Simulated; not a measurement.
# AsH+ (doublet): PBE, BLYP, r2SCAN, B97M-V, PBE0, B3LYP, wB97M-V, B2PLYP over vertical gaps between states, def2-QZVPP

How well do these functionals follow the top wave-function level for AsH+ (doublet) over vertical gaps between states?

Program: an electronic-structure code, Gaussian basis. Level of theory: def2-QZVPP, all electrons in the functionals, frozen cores in the correlation of double hybrids and RPA. These are calculated values, not measurements.

Plan: PBE, BLYP, r2SCAN, B97M-V, PBE0, B3LYP, wB97M-V, B2PLYP, at charge 1, doublet; charge 1, quartet.

4 further runs of the same task are left out: 4 set aside as unsound or not needed.

### 1 The system

The geometry is a PBE0/def2-TZVP stationary point (not a proven minimum). No spin-orbit coupling is included. The filled d shell of As may be among the frozen orbitals whatever the setting's name suggests; the logs give the count.

2 atoms, charge 1, spin multiplicity 2.

Atoms are counted from 1 here; the program's logs count them from 0.

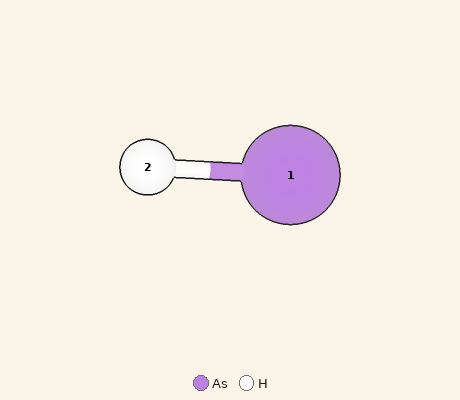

The geometry (arsenic purple, hydrogen white); atoms are numbered from 1 in the order of the file.

No dispersion term is added; B97M-V, wB97M-V hold VV10 nonlocal correlation. B3LYP takes the VWN-RPA correlation.

The geometry shown and the zero of energy belong to the point charge 1, doublet. The yardstick, RCCSD(T), and other wave-function levels (R restricted, U unrestricted, valence and pair active spaces) come from earlier runs.

### 2 PBE, charge 1, doublet

Contents of in.yaml:

```yaml
crystal:
  periodic: [false, false, false]
  atoms:
    - {symbol: As, position_ang: [0.000000, 0.000000, 0.000000]}
    - {symbol: H, position_ang: [0.000000, 0.000000, 1.534800]}
basis:
  gaussian: {orbitals: "def2-QZVPP.json"}
total_charge: 1
magnetization: {spin_polarized: true, initial_magnetization: 1}
hamiltonian: {xc: {name: PBE}}
output: {orbitals: {seedname: orbitals}}
```

The run is started by

```sh
> dft run in.yaml --threads 1 --pin off --events-out ev --progress --plain --max-ram 2393MiB
```

Output:

```text
Functional definition: PBE
  name "PBE"
  cite "Perdew, Burke & Ernzerhof, Phys. Rev. Lett. 77, 3865 (1996) doi:10.1103/PhysRevLett.77.3865"
  parent pbe
  parameter kappa = 0.804
  parameter beta = 0.06672455060314922
  exchange = pbe_x(kappa = kappa, mu = beta*pi^2/3)
  correlation = pbe_c(beta = beta)
553 factors; their error is unknown
mean field evaluation 1: about -60837.7926 eV, gradient 1.1e1 eV
mean field evaluation 2: about -60838.1655 eV, gradient 8.4e0 eV
mean field evaluation 4: about -60838.4976 eV, gradient 2.5e-1 eV
mean field evaluation 8: about -60838.4938 eV, gradient 5.7e-3 eV
mean field evaluation 16: about -60838.3668 eV, gradient 5.2e0 eV
mean field -60838.49378171 eV, -2235.7734086656 hartree, gradient 5.4e-5 eV, S^2 0.752727; 2 other end points of the search recorded, 0 dependent functions left out
reference -60838.49381612 eV, -2235.7734099300 hartree; 17, 16 occupied and 102, 103 virtual orbitals, 553 factors
Total energy: -60838.49381612 eV, -2235.7734099300 hartree
```

Wall time 2.4 s (1 thread of Arm Neoverse V2, shared host).

From the report: ⟨S²⟩ of the determinant 0.753 (pure doublet: 0.75).

### 3 PBE, charge 1, quartet

in.yaml: that of step 2 with these lines changed.

```diff
@@ -8,3 +8,3 @@
 total_charge: 1
-magnetization: {spin_polarized: true, initial_magnetization: 1}
+magnetization: {spin_polarized: true, initial_magnetization: 3}
 hamiltonian: {xc: {name: PBE}}
```

The command is unchanged.

Output:

```text
Functional definition: PBE
  name "PBE"
  cite "Perdew, Burke & Ernzerhof, Phys. Rev. Lett. 77, 3865 (1996) doi:10.1103/PhysRevLett.77.3865"
  parent pbe
  parameter kappa = 0.804
  parameter beta = 0.06672455060314922
  exchange = pbe_x(kappa = kappa, mu = beta*pi^2/3)
  correlation = pbe_c(beta = beta)
553 factors; their error is unknown
mean field evaluation 1: about -60836.0572 eV, gradient 1.1e1 eV
mean field evaluation 2: about -60836.2899 eV, gradient 1.2e1 eV
mean field evaluation 4: about -60836.6257 eV, gradient 5.0e-1 eV
mean field evaluation 8: about -60836.6238 eV, gradient 7.6e-3 eV
mean field -60836.62376764 eV, -2235.7046869161 hartree, gradient 3.5e-5 eV, S^2 3.751575; 0 other end points of the search recorded, 0 dependent functions left out
reference -60836.62380536 eV, -2235.7046883023 hartree; 18, 15 occupied and 101, 104 virtual orbitals, 553 factors
Total energy: -60836.62380536 eV, -2235.7046883023 hartree
```

It took 2.1 s on 1 thread of Arm Neoverse V2, shared host.

From the report: ⟨S²⟩ of the determinant 3.752 (pure quartet: 3.75).

From charge 1, doublet: +180.4 kJ/mol.

### 4 BLYP, charge 1, doublet

in.yaml: that of step 3 with these lines changed.

```diff
@@ -8,4 +8,3 @@
 total_charge: 1
-magnetization: {spin_polarized: true, initial_magnetization: 3}
-hamiltonian: {xc: {name: PBE}}
-output: {orbitals: {seedname: orbitals}}
+magnetization: {spin_polarized: true, initial_magnetization: 1}
+hamiltonian: {xc: {name: BLYP}}
```

The command is unchanged.

Output:

```text
Functional definition: BLYP
  name "BLYP"
  cite "Becke, Phys. Rev. A 38, 3098 (1988) doi:10.1103/PhysRevA.38.3098"
  cite "Lee, Yang & Parr, Phys. Rev. B 37, 785 (1988) doi:10.1103/PhysRevB.37.785"
  parameter beta = 0.0042
  parameter a = 0.04918
  parameter b = 0.132
  parameter c = 0.2533
  parameter d = 0.349
  exchange = b88_x(beta = beta)
  correlation = lyp_c(a = a, b = b, c = c, d = d)
553 factors; their error is unknown
mean field evaluation 1: about -60848.5199 eV, gradient 1.1e1 eV
mean field evaluation 2: about -60848.8239 eV, gradient 1.0e1 eV
mean field evaluation 4: about -60849.3038 eV, gradient 1.4e0 eV
mean field evaluation 8: about -60849.3116 eV, gradient 4.7e-2 eV
mean field evaluation 16: about -60849.3081 eV, gradient 2.9e-5 eV
mean field -60849.30814568 eV, -2236.1708292112 hartree, gradient 2.9e-5 eV, S^2 0.751941; 3 other end points of the search recorded, 0 dependent functions left out
reference -60849.30838430 eV, -2236.1708379806 hartree; 17, 16 occupied and 102, 103 virtual orbitals, 553 factors
Total energy: -60849.30838430 eV, -2236.1708379806 hartree
```

Run time: 2.5 s. Hardware: 1 thread of Arm Neoverse V2, shared host.

From the report: ⟨S²⟩ of the determinant 0.752 (pure doublet: 0.75).

### 5 BLYP, charge 1, quartet

in.yaml: that of step 4 with these lines changed.

```diff
@@ -8,3 +8,3 @@
 total_charge: 1
-magnetization: {spin_polarized: true, initial_magnetization: 1}
+magnetization: {spin_polarized: true, initial_magnetization: 3}
 hamiltonian: {xc: {name: BLYP}}
```

Launched as before.

Output:

```text
Functional definition: BLYP
  name "BLYP"
  cite "Becke, Phys. Rev. A 38, 3098 (1988) doi:10.1103/PhysRevA.38.3098"
  cite "Lee, Yang & Parr, Phys. Rev. B 37, 785 (1988) doi:10.1103/PhysRevB.37.785"
  parameter beta = 0.0042
  parameter a = 0.04918
  parameter b = 0.132
  parameter c = 0.2533
  parameter d = 0.349
  exchange = b88_x(beta = beta)
  correlation = lyp_c(a = a, b = b, c = c, d = d)
553 factors; their error is unknown
mean field evaluation 1: about -60846.5639 eV, gradient 1.1e1 eV
mean field evaluation 2: about -60846.8237 eV, gradient 1.2e1 eV
mean field evaluation 4: about -60847.1940 eV, gradient 5.6e-1 eV
mean field evaluation 8: about -60847.1923 eV, gradient 4.3e-3 eV
mean field -60847.19232789 eV, -2236.0930743418 hartree, gradient 5.7e-5 eV, S^2 3.751501; 0 other end points of the search recorded, 0 dependent functions left out
reference -60847.19255945 eV, -2236.0930828514 hartree; 18, 15 occupied and 101, 104 virtual orbitals, 553 factors
Total energy: -60847.19255945 eV, -2236.0930828514 hartree
```

Run time: 2 s. Hardware: 1 thread of Arm Neoverse V2, shared host.

From the report: ⟨S²⟩ of the determinant 3.752 (pure quartet: 3.75).

From charge 1, doublet: +204.1 kJ/mol.

### 6 r2SCAN, charge 1, doublet

in.yaml: that of step 5 with these lines changed.

```diff
@@ -8,3 +8,3 @@
 total_charge: 1
-magnetization: {spin_polarized: true, initial_magnetization: 3}
-hamiltonian: {xc: {name: BLYP}}
+magnetization: {spin_polarized: true, initial_magnetization: 1}
+hamiltonian: {xc: {name: r2SCAN}}
```

The command is unchanged.

Output (excerpt; [...] marks lines left out):

```text
Functional definition: r2SCAN
  name "r2SCAN"
  cite "Furness, Kaplan, Ning, Perdew & Sun, J. Phys. Chem. Lett. 11, 8208 (2020) doi:10.1021/acs.jpclett.0c02405"
  cite "Furness, Kaplan, Ning, Perdew & Sun, J. Phys. Chem. Lett. 11, 9248 (2020) doi:10.1021/acs.jpclett.0c03077"
  parent r2scan
[...]
553 factors; their error is unknown
[...]
mean field -60847.19925943 eV, -2236.0933290712 hartree, gradient 3.0e-5 eV, S^2 0.755735; 3 other end points of the search recorded, 0 dependent functions left out
reference -60847.19927217 eV, -2236.0933295392 hartree; 17, 16 occupied and 102, 103 virtual orbitals, 553 factors
Total energy: -60847.19927217 eV, -2236.0933295392 hartree
```

Run time: 6.5 s. Hardware: 1 thread of Arm Neoverse V2, shared host.

From the report: ⟨S²⟩ of the determinant 0.756 (pure doublet: 0.75).

### 7 r2SCAN, charge 1, quartet

in.yaml: that of step 6 with these lines changed.

```diff
@@ -8,3 +8,3 @@
 total_charge: 1
-magnetization: {spin_polarized: true, initial_magnetization: 1}
+magnetization: {spin_polarized: true, initial_magnetization: 3}
 hamiltonian: {xc: {name: r2SCAN}}
```

The command is unchanged.

Output:

```text
Functional definition: r2SCAN
  name "r2SCAN"
  cite "Furness, Kaplan, Ning, Perdew & Sun, J. Phys. Chem. Lett. 11, 8208 (2020) doi:10.1021/acs.jpclett.0c02405"
  cite "Furness, Kaplan, Ning, Perdew & Sun, J. Phys. Chem. Lett. 11, 9248 (2020) doi:10.1021/acs.jpclett.0c03077"
  parent r2scan
  parameter k0 = 0.174
  parameter k1 = 0.065
  parameter a1 = 4.9479
  exchange = r2scan_x(k0 = k0, k1 = k1, a1 = a1)
  correlation = r2scan_c
553 factors; their error is unknown
mean field evaluation 1: about -60845.0736 eV, gradient 1.1e1 eV
mean field evaluation 2: about -60845.3269 eV, gradient 1.2e1 eV
mean field evaluation 4: about -60845.5553 eV, gradient 2.2e-1 eV
mean field evaluation 8: about -60845.5515 eV, gradient 9.3e-2 eV
mean field evaluation 16: about -60845.5515 eV, gradient 1.3e-5 eV
mean field -60845.55149750 eV, -2236.0327749371 hartree, gradient 1.3e-5 eV, S^2 3.753306; 0 other end points of the search recorded, 0 dependent functions left out
reference -60845.55151121 eV, -2236.0327754408 hartree; 18, 15 occupied and 101, 104 virtual orbitals, 553 factors
Total energy: -60845.55151121 eV, -2236.0327754408 hartree
```

Wall time 3.8 s (1 thread of Arm Neoverse V2, shared host).

From the report: ⟨S²⟩ of the determinant 3.753 (pure quartet: 3.75).

From charge 1, doublet: +159.0 kJ/mol.

### 8 B97M-V, charge 1, doublet

in.yaml: that of step 7 with these lines changed.

```diff
@@ -8,3 +8,3 @@
 total_charge: 1
-magnetization: {spin_polarized: true, initial_magnetization: 3}
-hamiltonian: {xc: {name: r2SCAN}}
+magnetization: {spin_polarized: true, initial_magnetization: 1}
+hamiltonian: {xc: {name: B97M-V}}
```

Launched as before.

Output (excerpt; [...] marks lines left out):

```text
Functional definition: B97M-V
  name "B97M-V"
  cite "Mardirossian & Head-Gordon, J. Chem. Phys. 142, 074111 (2015) doi:10.1063/1.4907719"
  cite "Becke, J. Chem. Phys. 107, 8554 (1997) doi:10.1063/1.475007"
  cite "Vydrov & Van Voorhis, J. Chem. Phys. 133, 244103 (2010) doi:10.1063/1.3521275"
  # Of w^i u^j: cxij and so on, Table III.
[...]
  gx(w, u) = cx00 + cx01*u + cx02*u^2 + (cx10 + cx11*u)*w
  gss(w, u) = css00 + css02*u^2 + css10*w + (css32*w^3 + css42*w^4)*u^2
  gos(w, u) = cos00 + cos01*u + cos03*u^3 + cos10*w + cos32*w^3*u^2
[...]
      + integral(e_c_pw_mod_opposite_spin*gos(b97_w_opposite, b97_u_opposite)) + vv10(b, c)
553 factors; their error is unknown
[...]
mean field -60836.33568422 eV, -2235.6941000457 hartree, gradient 3.3e-5 eV, S^2 0.753812; 3 other end points of the search recorded, 0 dependent functions left out
reference -60836.33573338 eV, -2235.6941018521 hartree; 17, 16 occupied and 102, 103 virtual orbitals, 553 factors
Total energy: -60836.33573338 eV, -2235.6941018521 hartree
```

Wall time 9.5 s (1 thread of Arm Neoverse V2, shared host).

From the report: ⟨S²⟩ of the determinant 0.754 (pure doublet: 0.75).

### 9 B97M-V, charge 1, quartet

in.yaml: that of step 8 with these lines changed.

```diff
@@ -8,3 +8,3 @@
 total_charge: 1
-magnetization: {spin_polarized: true, initial_magnetization: 1}
+magnetization: {spin_polarized: true, initial_magnetization: 3}
 hamiltonian: {xc: {name: B97M-V}}
```

Same command.

Output (excerpt; [...] marks lines left out):

```text
Functional definition: B97M-V
  name "B97M-V"
  cite "Mardirossian & Head-Gordon, J. Chem. Phys. 142, 074111 (2015) doi:10.1063/1.4907719"
  cite "Becke, J. Chem. Phys. 107, 8554 (1997) doi:10.1063/1.475007"
  cite "Vydrov & Van Voorhis, J. Chem. Phys. 133, 244103 (2010) doi:10.1063/1.3521275"
  # Of w^i u^j: cxij and so on, Table III.
[...]
  gx(w, u) = cx00 + cx01*u + cx02*u^2 + (cx10 + cx11*u)*w
  gss(w, u) = css00 + css02*u^2 + css10*w + (css32*w^3 + css42*w^4)*u^2
  gos(w, u) = cos00 + cos01*u + cos03*u^3 + cos10*w + cos32*w^3*u^2
[...]
      + integral(e_c_pw_mod_opposite_spin*gos(b97_w_opposite, b97_u_opposite)) + vv10(b, c)
553 factors; their error is unknown
[...]
mean field -60834.32990518 eV, -2235.6203890256 hartree, gradient 8.0e-5 eV, S^2 3.751721; 0 other end points of the search recorded, 0 dependent functions left out
reference -60834.32995820 eV, -2235.6203909741 hartree; 18, 15 occupied and 101, 104 virtual orbitals, 553 factors
Total energy: -60834.32995820 eV, -2235.6203909741 hartree
```

Wall time 7 s (1 thread of Arm Neoverse V2, shared host).

From the report: ⟨S²⟩ of the determinant 3.752 (pure quartet: 3.75).

From charge 1, doublet: +193.5 kJ/mol.

### 10 PBE0, charge 1, doublet

in.yaml: that of step 9 with these lines changed.

```diff
@@ -8,3 +8,4 @@
 total_charge: 1
-magnetization: {spin_polarized: true, initial_magnetization: 3}
-hamiltonian: {xc: {name: B97M-V}}
+magnetization: {spin_polarized: true, initial_magnetization: 1}
+hamiltonian: {xc: {name: PBE0}}
+output: {orbitals: {seedname: orbitals}}
```

The command is unchanged.

Output:

```text
Functional definition: PBE0
  name "PBE0"
  cite "Adamo & Barone, J. Chem. Phys. 110, 6158 (1999) doi:10.1063/1.478522"
  cite "Perdew, Burke & Ernzerhof, Phys. Rev. Lett. 77, 3865 (1996) doi:10.1103/PhysRevLett.77.3865"
  parent pbe
  parameter a = 0.25
  parameter kappa = 0.804
  parameter beta = 0.06672455060314922
  exchange = (1 - a)*pbe_x(kappa = kappa, mu = beta*pi^2/3) + a*exact_x
  correlation = pbe_c(beta = beta)
622 factors; their error is unknown
mean field evaluation 1: about -60839.6730 eV, gradient 8.9e0 eV
mean field evaluation 2: about -60839.9706 eV, gradient 6.4e0 eV
mean field evaluation 4: about -60840.0672 eV, gradient 3.2e-1 eV
mean field evaluation 8: about -60840.2069 eV, gradient 1.2e-1 eV
mean field evaluation 16: about -60838.9712 eV, gradient 5.6e0 eV
mean field -60840.20693429 eV, -2235.8363658616 hartree, gradient 2.4e-5 eV, S^2 0.754023; 1 other end points of the search recorded, 0 dependent functions left out
reference -60840.20695999 eV, -2235.8363668063 hartree; 17, 16 occupied and 102, 103 virtual orbitals, 622 factors
Total energy: -60840.20695999 eV, -2235.8363668063 hartree
```

Run time: 2.6 s. Hardware: 1 thread of Arm Neoverse V2, shared host.

From the report: ⟨S²⟩ of the determinant 0.754 (pure doublet: 0.75).

### 11 PBE0, charge 1, quartet

in.yaml: that of step 10 with these lines changed.

```diff
@@ -8,3 +8,3 @@
 total_charge: 1
-magnetization: {spin_polarized: true, initial_magnetization: 1}
+magnetization: {spin_polarized: true, initial_magnetization: 3}
 hamiltonian: {xc: {name: PBE0}}
```

Launched as before.

Output:

```text
Functional definition: PBE0
  name "PBE0"
  cite "Adamo & Barone, J. Chem. Phys. 110, 6158 (1999) doi:10.1063/1.478522"
  cite "Perdew, Burke & Ernzerhof, Phys. Rev. Lett. 77, 3865 (1996) doi:10.1103/PhysRevLett.77.3865"
  parent pbe
  parameter a = 0.25
  parameter kappa = 0.804
  parameter beta = 0.06672455060314922
  exchange = (1 - a)*pbe_x(kappa = kappa, mu = beta*pi^2/3) + a*exact_x
  correlation = pbe_c(beta = beta)
622 factors; their error is unknown
mean field evaluation 1: about -60837.9356 eV, gradient 9.8e0 eV
mean field evaluation 2: about -60838.1569 eV, gradient 9.2e0 eV
mean field evaluation 4: about -60838.2803 eV, gradient 2.9e-1 eV
mean field evaluation 8: about -60838.4209 eV, gradient 1.3e-1 eV
mean field -60838.42092393 eV, -2235.7707311915 hartree, gradient 6.0e-5 eV, S^2 3.752585; 0 other end points of the search recorded, 0 dependent functions left out
reference -60838.42095254 eV, -2235.7707322431 hartree; 18, 15 occupied and 101, 104 virtual orbitals, 622 factors
Total energy: -60838.42095254 eV, -2235.7707322431 hartree
```

Run time: 2.2 s. Hardware: 1 thread of Arm Neoverse V2, shared host.

From the report: ⟨S²⟩ of the determinant 3.753 (pure quartet: 3.75).

From charge 1, doublet: +172.3 kJ/mol.

### 12 B3LYP, charge 1, doublet

in.yaml: that of step 11 with these lines changed.

```diff
@@ -8,4 +8,3 @@
 total_charge: 1
-magnetization: {spin_polarized: true, initial_magnetization: 3}
-hamiltonian: {xc: {name: PBE0}}
-output: {orbitals: {seedname: orbitals}}
+magnetization: {spin_polarized: true, initial_magnetization: 1}
+hamiltonian: {xc: {name: B3LYP}}
```

The command is unchanged.

Output (excerpt; [...] marks lines left out):

```text
Functional definition: B3LYP
  name "B3LYP"
  cite "Stephens, Devlin, Chabalowski & Frisch, J. Phys. Chem. 98, 11623 (1994) doi:10.1021/j100096a001"
  cite "Becke, Phys. Rev. A 38, 3098 (1988) doi:10.1103/PhysRevA.38.3098"
  cite "Lee, Yang & Parr, Phys. Rev. B 37, 785 (1988) doi:10.1103/PhysRevB.37.785"
  cite "Vosko, Wilk & Nusair, Can. J. Phys. 58, 1200 (1980) doi:10.1139/p80-159"
[...]
595 factors; their error is unknown
[...]
mean field -60848.93828893 eV, -2236.1572372265 hartree, gradient 2.8e-5 eV, S^2 0.752684; 1 other end points of the search recorded, 0 dependent functions left out
reference -60848.93846717 eV, -2236.1572437766 hartree; 17, 16 occupied and 102, 103 virtual orbitals, 595 factors
Total energy: -60848.93846717 eV, -2236.1572437766 hartree
```

Wall time 2.4 s (1 thread of Arm Neoverse V2, shared host).

From the report: ⟨S²⟩ of the determinant 0.753 (pure doublet: 0.75).

### 13 B3LYP, charge 1, quartet

in.yaml: that of step 12 with these lines changed.

```diff
@@ -8,3 +8,3 @@
 total_charge: 1
-magnetization: {spin_polarized: true, initial_magnetization: 1}
+magnetization: {spin_polarized: true, initial_magnetization: 3}
 hamiltonian: {xc: {name: B3LYP}}
```

Launched as before.

Output:

```text
Functional definition: B3LYP
  name "B3LYP"
  cite "Stephens, Devlin, Chabalowski & Frisch, J. Phys. Chem. 98, 11623 (1994) doi:10.1021/j100096a001"
  cite "Becke, Phys. Rev. A 38, 3098 (1988) doi:10.1103/PhysRevA.38.3098"
  cite "Lee, Yang & Parr, Phys. Rev. B 37, 785 (1988) doi:10.1103/PhysRevB.37.785"
  cite "Vosko, Wilk & Nusair, Can. J. Phys. 58, 1200 (1980) doi:10.1139/p80-159"
  parameter a0 = 0.2
  parameter ax = 0.72
  parameter ac = 0.81
  exchange = (1 - a0 - ax)*slater_x + ax*b88_x + a0*exact_x
  correlation = (1 - ac)*vwn_rpa_c + ac*lyp_c
595 factors; their error is unknown
mean field evaluation 1: about -60846.3661 eV, gradient 1.0e1 eV
mean field evaluation 2: about -60846.6210 eV, gradient 9.5e0 eV
mean field evaluation 4: about -60846.7750 eV, gradient 2.4e-1 eV
mean field evaluation 8: about -60846.8862 eV, gradient 1.8e-2 eV
mean field -60846.88619742 eV, -2236.0818242545 hartree, gradient 3.5e-5 eV, S^2 3.752172; 0 other end points of the search recorded, 0 dependent functions left out
reference -60846.88637127 eV, -2236.0818306431 hartree; 18, 15 occupied and 101, 104 virtual orbitals, 595 factors
Total energy: -60846.88637127 eV, -2236.0818306431 hartree
```

Wall time 1.9 s (1 thread of Arm Neoverse V2, shared host).

From the report: ⟨S²⟩ of the determinant 3.752 (pure quartet: 3.75).

From charge 1, doublet: +198.0 kJ/mol.

### 14 wB97M-V, charge 1, doublet

in.yaml: that of step 13 with these lines changed.

```diff
@@ -8,3 +8,4 @@
 total_charge: 1
-magnetization: {spin_polarized: true, initial_magnetization: 3}
-hamiltonian: {xc: {name: B3LYP}}
+magnetization: {spin_polarized: true, initial_magnetization: 1}
+hamiltonian: {xc: {name: wB97M-V}}
+output: {orbitals: {seedname: orbitals}}
```

Launched as before.

Output (excerpt; [...] marks lines left out):

```text
Functional definition: wB97M-V
  name "wB97M-V"
  cite "Mardirossian & Head-Gordon, J. Chem. Phys. 144, 214110 (2016) doi:10.1063/1.4952647"
  cite "Becke, J. Chem. Phys. 107, 8554 (1997) doi:10.1063/1.475007"
  cite "Vydrov & Van Voorhis, J. Chem. Phys. 133, 244103 (2010) doi:10.1063/1.3521275"
  # Of w^i u^j: cxij and so on, Table III.
[...]
  gx(w, u) = 1 - cx + cx01*u + cx10*w
  gss(w, u) = css00 + css04*u^4 + css10*w + css20*w^2 + css43*w^4*u^3
  gos(w, u) = cos00 + cos10*w + (cos20 + cos21*u)*w^2 + (cos60 + cos61*u)*w^6
[...]
      + integral(e_c_pw_mod_opposite_spin*gos(b97_w_opposite, b97_u_opposite)) + vv10(b, c)
585 factors; their error is unknown
108 factors; integrals over basis functions are off by at most 4.8e-5 eV
[...]
mean field -60844.28456576 eV, -2235.9862160543 hartree, gradient 1.2e-5 eV, S^2 0.752578; 1 other end points of the search recorded, 0 dependent functions left out
reference -60844.28460224 eV, -2235.9862173951 hartree; 17, 16 occupied and 102, 103 virtual orbitals, 585 factors
Total energy: -60844.28460224 eV, -2235.9862173951 hartree
```

Wall time 7.5 s (1 thread of Arm Neoverse V2, shared host); peak memory 0.25 GiB.

From the report: ⟨S²⟩ of the determinant 0.753 (pure doublet: 0.75).

(Part 1 of 2 ends here.)
